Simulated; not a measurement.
# Rb2PtF6 (P-3m1): V_Rb, q = +1

Wanted: the geometry of V_Rb at charge +1 in Rb2PtF6 (P-3m1), and the states that it brings. We take a cell of 54 host atoms with 1 Rb taken out.

Main program and level: unnamed code; plane-wave PAW DFT, PBEsol; relaxation and single points of a defect supercell at fixed charge in a uniform background.

### 1. Starting point

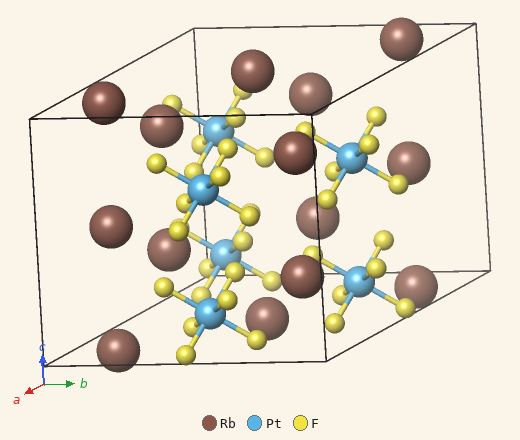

The starting structure, seen slightly off an axis (rubidium brown, platinum blue, fluorine yellow). Some periodic images of atoms are drawn too.

The cell holds 53 atoms: 11 Rb, 6 Pt and 36 F. Its edges and angles: a = 10.302 Å, b = 10.302 Å, c = 9.618 Å, α = 90.0°, β = 90.0°, γ = 120.0°. It derives from Rb2PtF6 (space group P-3m1). Nearest the centre at fractional (0.333, 0.333, 0.358): F21 at 2.99 Å, F25 at 2.99 Å, F19 at 2.99 Å, F15 at 2.99 Å, F9 at 2.99 Å, F12 at 2.99 Å, F13 at 2.99 Å, F11 at 2.99 Å. The cell carries charge +1.

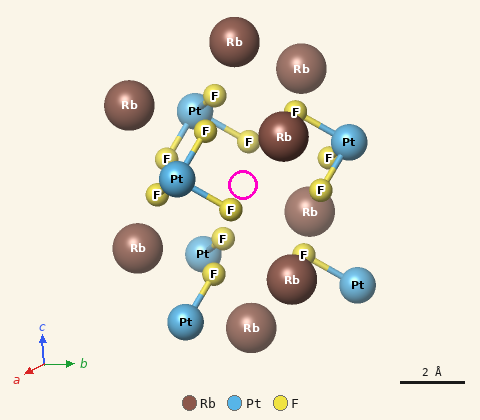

The atoms within 5 Å of the centre. A ring marks the centre wherever it is empty.

Known beforehand: the electronic dielectric constant, (2.49, 2.49, 2.36), and the static one, (6.36, 6.36, 7.24), computed on the host (DFPT, PBEsol).

The cell's shortest repeat is 9.6 Å.

The total moment is held at 2 μB.

### 2. Relaxing the atoms, PBEsol

Random displacements of about 0.05 Å break the site symmetry at the start, so that the relaxation can reach a distorted minimum if there is one. Forces are taken at one point at (¼, ¼, ¼). The cell holds 1 electron fewer than the neutral one, with a uniform background that keeps it neutral on the whole. The moment is locked at 2 μB to get this spin state; other moments, where tried, are runs of their own.

A first try with fixed occupations did not converge (60 cycles in all, 77 s). This run has a Fermi–Dirac width of 0.01 eV.

Input file qp1_M2.relax_smeared/input.yaml:

```yaml
crystal:
  lattice:
    - [8.92193332, 5.15108055, 0.0]
    - [-8.92193327, 5.15108064, 0.0]
    - [0.0, 0.0, 9.61846261]
  atoms:
    - { symbol: Rb, position: [0.0, 0.66666667, 0.35756241] }
    - { symbol: Rb, position: [0.66666667, 0.0, 0.35756241] }
    - { symbol: Rb, position: [0.0, 0.33333333, 0.14243759] }
    - { symbol: Rb, position: [0.33333333, 0.0, 0.14243759] }
    - { symbol: Rb, position: [0.66666667, 0.66666667, 0.14243759] }
    - { symbol: Pt, position: [0.0, 0.0, 0.0] }
    - { symbol: Pt, position: [0.33333333, 0.66666667, 0.0] }
    - { symbol: Pt, position: [0.66666667, 0.33333333, 0.0] }
    - { symbol: F, position: [0.0, 0.15894528, 0.39040639] }
    - { symbol: F, position: [0.33333333, 0.82561195, 0.39040639] }
    - { symbol: F, position: [0.66666667, 0.49227862, 0.39040639] }
    - { symbol: F, position: [0.17438805, 0.50772138, 0.39040639] }
    - { symbol: F, position: [0.50772138, 0.17438805, 0.39040639] }
    - { symbol: F, position: [0.84105472, 0.84105472, 0.39040639] }
    - { symbol: F, position: [0.15894528, 0.0, 0.39040639] }
    - { symbol: F, position: [0.49227862, 0.66666667, 0.39040639] }
    - { symbol: F, position: [0.82561195, 0.33333333, 0.39040639] }
    - { symbol: F, position: [0.0, 0.84105472, 0.10959361] }
    - { symbol: F, position: [0.33333333, 0.50772138, 0.10959361] }
    - { symbol: F, position: [0.66666667, 0.17438805, 0.10959361] }
    - { symbol: F, position: [0.15894528, 0.15894528, 0.10959361] }
    - { symbol: F, position: [0.49227862, 0.82561195, 0.10959361] }
    - { symbol: F, position: [0.82561195, 0.49227862, 0.10959361] }
    - { symbol: F, position: [0.17438805, 0.66666667, 0.10959361] }
    - { symbol: F, position: [0.50772138, 0.33333333, 0.10959361] }
    - { symbol: F, position: [0.84105472, 0.0, 0.10959361] }
    - { symbol: Rb, position: [0.0, 0.66666667, 0.85756241] }
    - { symbol: Rb, position: [0.33333333, 0.33333333, 0.85756241] }
    - { symbol: Rb, position: [0.66666667, 0.0, 0.85756241] }
    - { symbol: Rb, position: [0.0, 0.33333333, 0.64243759] }
    - { symbol: Rb, position: [0.33333333, 0.0, 0.64243759] }
    - { symbol: Rb, position: [0.66666667, 0.66666667, 0.64243759] }
    - { symbol: Pt, position: [0.0, 0.0, 0.5] }
    - { symbol: Pt, position: [0.33333333, 0.66666667, 0.5] }
    - { symbol: Pt, position: [0.66666667, 0.33333333, 0.5] }
    - { symbol: F, position: [0.0, 0.15894528, 0.89040639] }
    - { symbol: F, position: [0.33333333, 0.82561195, 0.89040639] }
    - { symbol: F, position: [0.66666667, 0.49227862, 0.89040639] }
    - { symbol: F, position: [0.17438805, 0.50772138, 0.89040639] }
    - { symbol: F, position: [0.50772138, 0.17438805, 0.89040639] }
    - { symbol: F, position: [0.84105472, 0.84105472, 0.89040639] }
    - { symbol: F, position: [0.15894528, 0.0, 0.89040639] }
    - { symbol: F, position: [0.49227862, 0.66666667, 0.89040639] }
    - { symbol: F, position: [0.82561195, 0.33333333, 0.89040639] }
    - { symbol: F, position: [0.0, 0.84105472, 0.60959361] }
    - { symbol: F, position: [0.33333333, 0.50772138, 0.60959361] }
    - { symbol: F, position: [0.66666667, 0.17438805, 0.60959361] }
    - { symbol: F, position: [0.15894528, 0.15894528, 0.60959361] }
    - { symbol: F, position: [0.49227862, 0.82561195, 0.60959361] }
    - { symbol: F, position: [0.82561195, 0.49227862, 0.60959361] }
    - { symbol: F, position: [0.17438805, 0.66666667, 0.60959361] }
    - { symbol: F, position: [0.50772138, 0.33333333, 0.60959361] }
    - { symbol: F, position: [0.84105472, 0.0, 0.60959361] }
  host:
    repeats: [1, 1, 2]
    atoms:
      - { symbol: Rb, position: [0.0, 0.66666667, 0.71512482] }
      - { symbol: Rb, position: [0.33333333, 0.33333333, 0.71512482] }
      # ... 25 more atoms of the perfect host
total_charge: 1
basis:
  ecutwfc: 420
  xc_grid: 2
hamiltonian:
  xc: pbesol
kpoints:
  mp_grid: { grid: [1, 1, 1], shift: [0.25, 0.25, 0.25] }
magnetization:
  spin_polarized: true
  initial_magnetization: 2
  spin_locking: { lock_magnetization: hard }
scf:
  occupations: { method: fermi_dirac, width: 0.01 }
  max_iter: 60
output:
  forces: true
  charged_corrections:
    epsilon: [2.49, 2.49, 2.36]
    static_epsilon: [6.36, 6.36, 7.24]
    defect_position: [0.333333, 0.333333, 0.355488]
relax:
  f_tol: 0.02
  max_steps: 80
  random_displacement: { amplitude: 0.05, seed: 6878 }
checkpoint:
  write: "../qp1_M2.relax_smeared.run"
  compress: false
  write_wavefunctions: true
  write_every: 100000
```

On the command line:

```
$ dft run input.yaml --threads 4 --pin off --max-ram 6594MiB --backend cpu --events-out ev --progress --plain --runs-dir out
```

Numbers of over 12 decimals in the logs are rounded to 6 here.

Log:

```text
[... repeated set-up lines and file paths are left out, and long positions are rounded to six places ...]
Engine: dft, aarch64-unknown-linux-gnu
Pseudopotentials: kind: paw
Pseudopotential: Rb, paw, valence charge 9, recommended cutoff 420 eV (normal), Rb.paw
Pseudopotential: Pt, paw, valence charge 18, recommended cutoff 420 eV (normal), Pt.paw
Pseudopotential: F, paw, valence charge 7, recommended cutoff 420 eV (normal), F.paw
Functional definition: PBEsol
  exchange = pbesol_x
  correlation = pbesol_c
Crystal: 53 atoms, lattice volume = 884.083 Å³
Basis set: ecut = 420 eV, 17277 PW (Γ), exchange–correlation on 144×144×144 points (8 copies of the dense FFT grid, shifted against one another)
Bands: 283, of which v1, the nominal top of the filled ones, is band 229 counted from 1 (228 counted from 0)
Symmetry: 1 space group operations
k-points: 1
Non-local potential: Rb, projectors of the file, l = 0: 3, l = 1: 2, l = 2: 2
Non-local potential: Pt, projectors of the file, l = 0: 3, l = 1: 2, l = 2: 2, l = 3: 1
Non-local potential: F, projectors of the file, l = 0: 2, l = 1: 2, l = 2: 1
PAW form: soft (Blöchl's): semilocal exchange-correlation on the pseudo side does not see the compensation charge
PAW frozen core: Rb, regenerated for the run's functional, and the local potential with it (the file was generated under x = pbe(κ = 0.804, μ = 0.219515), c = pbe(β = 0.066725))
PAW frozen core: Pt, regenerated for the run's functional, and the local potential with it (the file was generated under x = pbe(κ = 0.804, μ = 0.219515), c = pbe(β = 0.066725))
PAW frozen core: F, regenerated for the run's functional, and the local potential with it (the file was generated under x = pbe(κ = 0.804, μ = 0.219515), c = pbe(β = 0.066725))
PAW one-centre angular grid: Rb, 110 points (default); XC on 64 Gauss nodes
PAW one-centre angular grid: Pt, 590 points (default); XC on 64 Gauss nodes
PAW one-centre angular grid: F, 110 points (default); XC on 64 Gauss nodes
Initial density: superposition of atomic densities (chi_scale 0.1, normalization cell, long waves kept (reshape's long-wave potential 0.41 eV rms))
Starting moments: Σ|m| = 2 μB on 53 of 53 sites
Initial wavefunctions: pseudopotential atomic-orbital guess
Functional: x = pbesol(κ = 0.804, μ = 0.123457), c = pbesol(β = 0.046)
SCF iter   1: F=—  HF=-138561.678226 eV  |F-HF|=—  |Δ(HF+E_count)|=         —  Δρ=7.10e-2 (↑7.10e-2 ↓7.06e-2)  dr2=1.47e2  dr2_m=2.25e-1  M=2.000 μB ∫|m|=2.050 μB  β_m=0.30  ethr=3.10e-3  ⟨swp⟩=5.0  Hψ=2018  notcnv=0  defer=80
preconditioner: auto → Resta (q_TF=auto, 2.445 Å⁻¹)  ε∞=4.4  [insulator: Δε(μ)=0.031 eV  Ē_g=13.324 eV  σ=0.010 eV  W_gap=0.65  n_scr=216 (ndim 8)  ℏωp=24.6 eV  f_vac=0.044  D(μ)=39.16/eV (n_scr^D=332)  ε∞_Penn≈4.4]
spin=Collinear: Resta preconditioning applied to the charge; magnetization (m = ρ↑ − ρ↓) channel mixes plain (no charge-response kernel on spin).
SCF iter   2: F=—  HF=-138515.579294 eV  |F-HF|=—  |Δ(HF+E_count)|=    4.61e1  Δρ=3.28e-2 (↑3.28e-2 ↓3.15e-2)  dr2=3.91e1  dr2_m=8.98e-2  M=2.000 μB ∫|m|=2.051 μB  β_m=0.41  ethr=3.10e-3  ⟨swp⟩=3.0  Hψ=1062  notcnv=0  defer=96
SCF iter   3: F=—  HF=-138513.109633 eV  |F-HF|=—  |Δ(HF+E_count)|=    2.47e0  Δρ=1.48e-2 (↑1.48e-2 ↓1.47e-2)  dr2=1.04e1  dr2_m=2.81e-2  M=2.000 μB ∫|m|=2.060 μB  β_m=0.70  ethr=3.10e-3  ⟨swp⟩=3.0  Hψ=1010  notcnv=0  defer=84
SCF iter   4: F=—  HF=-138519.601260 eV  |F-HF|=—  |Δ(HF+E_count)|=    6.49e0  Δρ=4.60e-3 (↑3.80e-3 ↓4.60e-3)  dr2=6.53e-1  dr2_m=1.01e-2  M=2.000 μB ∫|m|=2.065 μB  β_m=0.74  ethr=2.28e-3  ⟨swp⟩=3.0  Hψ=1208  notcnv=0  defer=91
SCF iter   5: F=—  HF=-138519.546195 eV  |F-HF|=—  |Δ(HF+E_count)|=   5.51e-2  Δρ=2.24e-3 (↑1.85e-3 ↓2.24e-3)  dr2=1.43e-1  dr2_m=3.72e-3  M=2.000 μB ∫|m|=2.063 μB  β_m=0.79  ethr=1.43e-4  ⟨swp⟩=4.0  Hψ=1120  notcnv=0  defer=83
SCF iter   6: F=—  HF=-138519.581437 eV  |F-HF|=—  |Δ(HF+E_count)|=         —  Δρ=1.82e-3 (↑8.04e-4 ↓1.82e-3)  dr2=7.10e-2  dr2_m=4.34e-3  M=2.000 μB ∫|m|=2.061 μB  β_m=0.79  ethr=3.13e-5  ⟨swp⟩=2.5  Hψ=1035  notcnv=0  defer=83
SCF iter   7: F=—  HF=-138519.591155 eV  |F-HF|=—  |Δ(HF+E_count)|=   9.72e-3  Δρ=1.10e-3 (↑3.74e-4 ↓1.10e-3)  dr2=2.40e-2  dr2_m=2.05e-3  M=2.000 μB ∫|m|=2.060 μB  β_m=0.73  ethr=1.55e-5  ⟨swp⟩=2.5  Hψ=816  notcnv=0  defer=83
SCF iter   8: F=—  HF=-138519.593487 eV  |F-HF|=—  |Δ(HF+E_count)|=   2.33e-3  Δρ=2.62e-4 (↑1.80e-4 ↓2.62e-4)  dr2=2.39e-3  dr2_m=7.55e-5  M=2.000 μB ∫|m|=2.060 μB  β_m=0.86  ethr=5.23e-6  ⟨swp⟩=3.0  Hψ=989  notcnv=0  defer=83
SCF iter   9: F=—  HF=-138519.595652 eV  |F-HF|=—  |Δ(HF+E_count)|=   2.17e-3  Δρ=2.79e-4 (↑1.86e-4 ↓2.79e-4)  dr2=1.59e-3  dr2_m=6.57e-5  M=2.000 μB ∫|m|=2.060 μB  β_m=0.71  ethr=5.22e-7  ⟨swp⟩=2.5  Hψ=988  notcnv=0  defer=82
SCF iter  10: F=—  HF=-138519.596013 eV  |F-HF|=—  |Δ(HF+E_count)|=   3.61e-4  Δρ=9.78e-5 (↑4.72e-5 ↓9.78e-5)  dr2=2.52e-4  dr2_m=1.53e-5  M=2.000 μB ∫|m|=2.060 μB  β_m=0.76  ethr=3.48e-7  ⟨swp⟩=2.0  Hψ=924  notcnv=0  defer=82
SCF iter  11: F=—  HF=-138519.596125 eV  |F-HF|=—  |Δ(HF+E_count)|=   1.12e-4  Δρ=5.67e-5 (↑2.87e-5 ↓5.67e-5)  dr2=8.88e-5  dr2_m=4.73e-6  M=2.000 μB ∫|m|=2.060 μB  β_m=0.76  ethr=5.50e-8  ⟨swp⟩=2.0  Hψ=882  notcnv=0  defer=82
SCF iter  12: F=—  HF=-138519.596140 eV  |F-HF|=—  |Δ(HF+E_count)|=   1.49e-5  Δρ=1.64e-5 (↑1.07e-5 ↓1.64e-5)  dr2=7.81e-6  dr2_m=3.79e-7  M=2.000 μB ∫|m|=2.060 μB  β_m=0.78  ethr=1.94e-8  ⟨swp⟩=2.0  Hψ=773  notcnv=0  defer=82
SCF iter  13: F=—  HF=-138519.596139 eV  |F-HF|=—  |Δ(HF+E_count)|=   1.42e-6  Δρ=1.16e-5 (↑5.37e-6 ↓1.16e-5)  dr2=2.59e-6  dr2_m=1.74e-7  M=2.000 μB ∫|m|=2.060 μB  β_m=0.74  ethr=1.70e-9  ⟨swp⟩=2.0  Hψ=997  notcnv=0  defer=82
SCF iter  14: F=—  HF=-138519.596138 eV  |F-HF|=—  |Δ(HF+E_count)|=   8.39e-8  Δρ=2.36e-5 (↑2.58e-6 ↓2.36e-5)  dr2=1.08e-5  dr2_m=1.08e-6  M=2.000 μB ∫|m|=2.060 μB  β_m=0.79  ethr=5.66e-10  ⟨swp⟩=2.0  Hψ=861  notcnv=0  defer=82
SCF iter  15: F=-138519.596134 eV  HF=-138519.596138 eV  |F-HF|=4.65e-6  |Δ(HF+E_count)|=   9.19e-8  Δρ=1.50e-5 (↑1.81e-6 ↓1.50e-5)  dr2=5.05e-6  dr2_m=4.33e-7  M=2.000 μB ∫|m|=2.060 μB  ethr=5.66e-10  ⟨swp⟩=1.0  Hψ=1140  notcnv=0
SCF 1 converged in 15 iterations: F = -138519.596134 eV  dr2 = 5.05e-6
  greatest PAW one-centre occupation: 1.000 electrons in one spin orbital (limit 2), on the Pt atom at site 33 (counted from 0), in its partial waves of l = 0
relax step   1: F+E_penalty+E_count = -138519.59613374 eV  Δ(F+E_penalty+E_count) = +0.000e0 eV  max|allowed force component| = 3.767e0 eV/Å  Δτ_max = 0.0000 Å  (15 SCF iters, dr2 threshold 1.00e-5 eV, accepted)
[... the SCF cycles and remarks between the steps are left out from here to the last step ...]
relax step   2: F+E_penalty+E_count = -138520.46933956 eV  Δ(F+E_penalty+E_count) = -8.732e-1 eV  max|allowed force component| = 3.906e-1 eV/Å  Δτ_max = 0.1949 Å  (15 SCF iters, dr2 threshold 1.00e-4 eV, accepted)
relax step   3: F+E_penalty+E_count = -138520.56662007 eV  Δ(F+E_penalty+E_count) = -9.728e-2 eV  max|allowed force component| = 1.591e-1 eV/Å  Δτ_max = 0.0836 Å  (14 SCF iters, dr2 threshold 9.54e-6 eV, accepted)
relax step   4: F+E_penalty+E_count = -138520.57572658 eV  Δ(F+E_penalty+E_count) = -9.107e-3 eV  max|allowed force component| = 1.232e-2 eV/Å  Δτ_max = 0.0373 Å  (17 SCF iters, dr2 threshold 1.58e-6 eV, accepted)
iter 1 solved again at ethr=1.23e-12 eV; its pass at ethr=3.10e-3 eV (dr2=5.62e-9 eV) is discarded
SCF iter   1: F=—  HF=-138520.575727 eV  |F-HF|=—  |Δ(HF+E_count)|=         —  Δρ=4.07e-7 (↑1.73e-7 ↓4.07e-7)  dr2=5.61e-9  dr2_m=2.97e-10  M=2.000 μB ∫|m|=2.057 μB  β_m=0.65  ethr=1.23e-12  ⟨swp⟩=2.0  Hψ=2015  notcnv=0  defer=82
SCF iter   2: F=—  HF=-138520.575727 eV  |F-HF|=—  |Δ(HF+E_count)|=   3.14e-9  Δρ=2.43e-6 (↑1.67e-7 ↓2.43e-6)  dr2=1.70e-7  dr2_m=1.19e-8  M=2.000 μB ∫|m|=2.057 μB  β_m=0.65  ethr=1.22e-12  ⟨swp⟩=1.5  Hψ=660  notcnv=0  defer=82
SCF iter   3: F=-138520.575727 eV  HF=-138520.575727 eV  |F-HF|=2.96e-8  |Δ(HF+E_count)|=   2.42e-9  Δρ=1.13e-6 (↑8.46e-8 ↓1.13e-6)  dr2=3.18e-8  dr2_m=2.62e-9  M=2.000 μB ∫|m|=2.057 μB  ethr=1.22e-12  ⟨swp⟩=1.0  Hψ=1140  notcnv=0
SCF 5 converged in 3 iterations: F = -138520.575727 eV  dr2 = 3.18e-8
relax step   5: F+E_penalty+E_count = -138520.57572728 eV  Δ(F+E_penalty+E_count) = -6.921e-7 eV  max|allowed force component| = 1.244e-2 eV/Å  Δτ_max = 0.0000 Å  (3 SCF iters, accepted)
NSCF: frozen V_eff on 1 k-points
the band table was solved once a step of the walk had ended and its energy, with any forces and stress, was formed, with the checks that follow a solve (2225 applications of the Hamiltonian). They found nothing against the state; [...]
SCF converged after 3 iterations
Magnetization: 2.0000 μB (230.0000 up, 228.0000 down)
Absolute magnetization: 2.0582 μB (∫|ρ↑−ρ↓|, with the PAW one-centre terms)
Spin contamination: 0.0004 ħ² per cell (⟨S²⟩ above its minimum at these occupations)
Per-site moments (μB) at R_I (Å): [(0.000138154, 1.202672), (0.000136031, 1.204699), (3.9684816305207764e-5, 1.180409), [... 50 left out ...]
Free energy (F): -138520.575727 eV
Harris-Foulkes:  -138520.575727 eV  (|F-HF|=2.96e-8)
Internal energy: -138520.548255 eV  (E = F + TS)
E sigma→0 (E₀):  -138520.561991 eV
Entropy (-TS):   -0.027473 eV (-0.518 meV/atom)
Fermi energy:    3.624114 (↑ 4.968117, ↓ 3.624113) eV
--- Per-component energies (eV) ---
  E_band       = -4872.417657
  E_kinetic    = 13296.311299
  E_local      = -50952.317210  (includes V_loc(G=0)·N_el)
  E_nonlocal   = 5788.258690
  E_hartree    = 19211.037274
  E_xc         = -5785.610694
  E_vxc        = -6925.264832  (∫ρ·V_xc dr)
  E_paw        = -91108.836043  (= ΣΔE_a)
  E_vpaw       = -4501.552885  (= ΣTr[D̂ρ^β])
  E_aug_tail   = 0.072215  (compensation charges beyond the density's cutoff)
  E_ewald      = -28974.073985
  E_core_change = 4.610200  (= ΣΔE_core)
  E_smearing   = -0.027473  (= −TS)
  E_closure    = -0.000000  (closes the sum)
  E_deformation_potential = 12.632019  (in the stress; not in F)
  Σ components = -138520.575727   (vs F -138520.575727, Δ=0.00e0)
--- Forces (eV/Å), atoms counted from 1 ---
  atom   1  Rb    -0.00100568    -0.00060544     0.00657855
  atom   2  Rb     0.00100830    -0.00122629     0.00479709
  [... 6 atoms left out ...]
  atom   9  F      0.00083494     0.00100762     0.00618730
  [... 1 atom left out ...]
  atom  11  F     -0.00030256     0.00031330     0.00945795
  atom  12  F      0.00247222     0.00760150     0.00933510
  atom  13  F     -0.00088973     0.00461752     0.00795923
  [... 1 atom left out ...]
  atom  15  F     -0.00466359    -0.00156586     0.00774856
  atom  16  F      0.00061682     0.00304686     0.00664964
  [... 2 atoms left out ...]
  atom  19  F     -0.00261030     0.00373373    -0.00304078
  [... 1 atom left out ...]
  atom  21  F      0.00103680    -0.00175216    -0.00518672
  [... 3 atoms left out ...]
  atom  25  F      0.00370715     0.00161293    -0.00373790
  [... 22 atoms left out ...]
  atom  48  F      0.00109211     0.00141088    -0.00252859
  [... 5 atoms left out ...]
  max |Σ_I F_I| component: 2.00e-5 eV/Å
--- Charged-cell corrections in eV (Makov–Payne, q = +1.000 e, ε = [6.360, 6.360, 7.240]) ---
  F (periodic)     = -138520.575727  (uncorrected; the corrections below are reported, never added to it)
  E_corr1          = +0.322786  (monopole, q²α_M/2ε̄L, of the cell on which ε is isotropic)
  F Makov-Payne    = -138520.252941  (F + E_corr1; no measured alignment; for a localised charge, not one spread in a band: unchecked)
  no potential alignment in this run, which stands beside a crystal: run the host's input off dft write-host-input, and read the two finished runs by dft place-levels (neither reads a slab, a wire or a sheet, whose cell leaves a vacuum)
--- Band table (eV) ---
  k-point 0 ↑: bands = ["-95.8017", "-95.8009", "-95.7980", "-95.7270", [... 275 left out ...] "14.0236", "14.0285", "14.1385", "14.1533"]
  k-point 0 ↓: bands = ["-95.6945", "-95.6938", "-95.6913", "-95.6348", [... 275 left out ...] "14.0343", "14.0392", "14.1486", "14.1620"]
--- Relaxed structure (5 steps of the walk, 5 accepted, 0 SCFs on fresh bases) ---
  F+E_penalty+E_count = -138520.57572728 eV   max|allowed force component| = 1.244e-2 eV/Å
  atoms:
    - { symbol: Rb, position: [0.000130, 0.667074, 0.351464] }
    - { symbol: Rb, position: [0.666806, 0.000406, 0.351752] }
    [... 6 atoms left out ...]
    - { symbol: F, position: [-0.008967, 0.149457, 0.393171] }
    [... 1 atom left out ...]
    - { symbol: F, position: [0.676739, 0.492242, 0.392714] }
    - { symbol: F, position: [0.174694, 0.518081, 0.393219] }
    - { symbol: F, position: [0.517583, 0.175301, 0.392974] }
    [... 1 atom left out ...]
    - { symbol: F, position: [0.149404, -0.009113, 0.393462] }
    - { symbol: F, position: [0.491711, 0.676469, 0.393076] }
    [... 2 atoms left out ...]
    - { symbol: F, position: [0.333133, 0.515775, 0.106113] }
    [... 1 atom left out ...]
    - { symbol: F, position: [0.150611, 0.151023, 0.107467] }
    [... 3 atoms left out ...]
    - { symbol: F, position: [0.516030, 0.333998, 0.106811] }
    [... 22 atoms left out ...]
    - { symbol: F, position: [0.146745, 0.147003, 0.618369] }
    [... 5 atoms left out ...]
```

Elapsed: 3.3 min, on 4 threads of Arm Neoverse V2, shared host; peak memory 2.8 GiB; 13 min of CPU time.

[end of part 1 of 2]

[Logs are printed without paths, hosts, clocks, repeated set-up lines and the standing remarks that a program may print on its own settings, such as how far it seeks lower states.]

[Hosts, paths, dates, database ids (printed as entryN), source tags and the programs' standing remarks are cut or masked in the printed files.]

[A defect's name tells the site on which it was built; relaxed atoms can leave that site.]

[For some hosts the program warned that the k-mesh of the response run may be too coarse for force constants and the static dielectric constant; such warnings are not shown here.]
